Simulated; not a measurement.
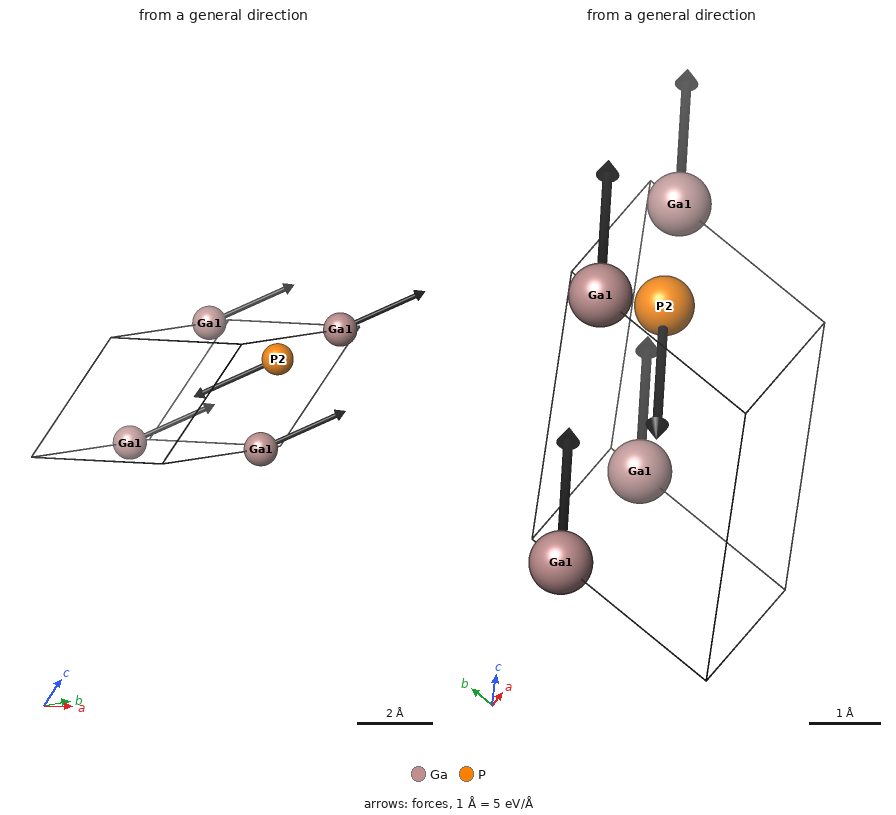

Shown here is a spheres-only view of the crystal, taken from two general directions. The simulation cell is outlined; an atom on or near a face, edge or corner is repeated at each equivalent position. The arrows are the computed forces on the atoms.

System: GaP. Computational set-up: DFT PBE, scalar-relativistic, plane waves, PAW, plane-wave cutoff 420 eV, an 8×8×8 mesh of k-points, Gaussian smearing of 0.05 eV, no spin polarisation.

Are the forces small enough to call this converged?

Answer. No. The atoms still feel forces of up to about 10 eV/Å, far above a usual threshold of 0.01 to 0.03 eV/Å.

Which atom has the biggest force on it?

Answer. Ga1 and P2, about 10 eV/Å.

Origin of the cell: a structure as deposited in the Crystallography Open Database. The cell was then strained or its atoms displaced on purpose. It was the input of a calculation with the program.

The PBE single point behind this (2 atoms in its input) took 2.7 s of wall time on one thread of AMD EPYC 9R45 (Zen 5), with a peak memory of 0.45 GiB. The host was shared with other jobs. The program was a development build.
